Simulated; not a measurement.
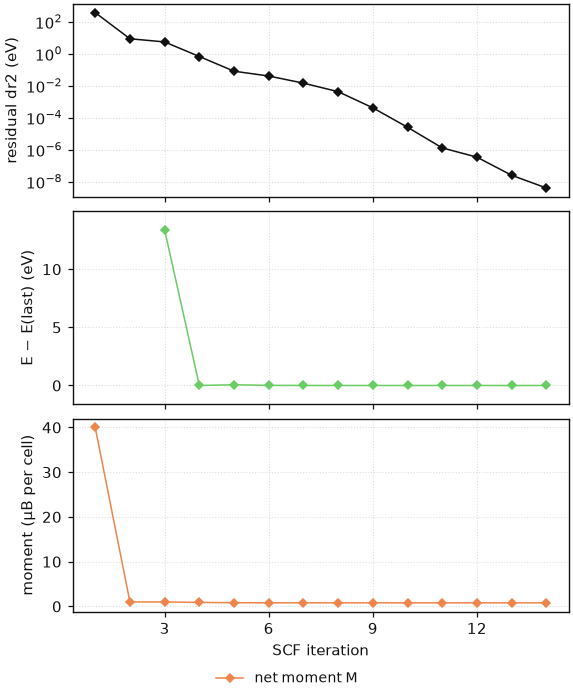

The plot shows the SCF iterations of a calculation: density residual dr2, Harris–Foulkes energy less its last value, magnetic moments. dr2 is the charge part; the magnetisation has a residual of its own. The first two energies lie far off the scale and aren't drawn.

LiSc2F8 (11 atoms in the cell), run with an electronic-structure code.

```
crystal:
  lattice:
    - [5.029859555, 0.0, 0.0]
    - [0.0, 5.029859555, 0.0]
    - [0.0, 0.0, 5.2748077688]
  atoms:
    - { symbol: Li, position: [0.0, 0.0, 0.5] }
    - { symbol: Sc, position: [0.0, 0.5, 0.0] }
    - { symbol: Sc, position: [0.5, 0.0, 0.0] }
    - { symbol: F, position: [0.2451330625, 0.2451330625, 0.2281015548] }
    - { symbol: F, position: [0.7548669375, 0.7548669375, 0.2281015548] }
    - { symbol: F, position: [0.7548669375, 0.2451330625, 0.7718984452] }
    - { symbol: F, position: [0.2451330625, 0.7548669375, 0.7718984452] }
    - { symbol: F, position: [0.2451330625, 0.2451330625, 0.7718984452] }
    - { symbol: F, position: [0.7548669375, 0.7548669375, 0.7718984452] }
    - { symbol: F, position: [0.7548669375, 0.2451330625, 0.2281015548] }
    - { symbol: F, position: [0.2451330625, 0.7548669375, 0.2281015548] }
basis:
  ecutwfc: 420
kpoints:
  mp_grid: { grid: [8, 8, 8] }
hamiltonian:
  xc: pbe
scf:
  occupations: { method: gaussian, width: 0.1 }
  max_iter: 75
output:
  forces: true
  eigenvalues: true
  stress: true
magnetization:
  spin_polarized: true
  initial_magnetization: 40
```

Command:
```bash
dft run input.yaml --threads 1 --pin off --max-ram 2560MiB --backend cpu --events-out ev --progress --plain --runs-dir out
```

How did this run end?

Answer. Converged, in 14 iterations. The residual falls at every step.

What is the residual at the start and at the end?

Answer. It starts near 400 and ends near 4 × 10⁻⁹ eV.

What happens to the magnetisation?

Answer. The net moment goes from 40.0 to 0.8 μB per cell.

Is anything amiss with this input?

Answer. The input holds an odd setting (an impossible spin). The SCF closed; whether the result suffers can't be told from this run alone.

Timing: the run behind this (11 atoms in its input) took 4.8 min of wall time on one thread of Arm Neoverse N1, with a peak memory of 1.1 GiB. The host was shared with other jobs. The program was a development build.
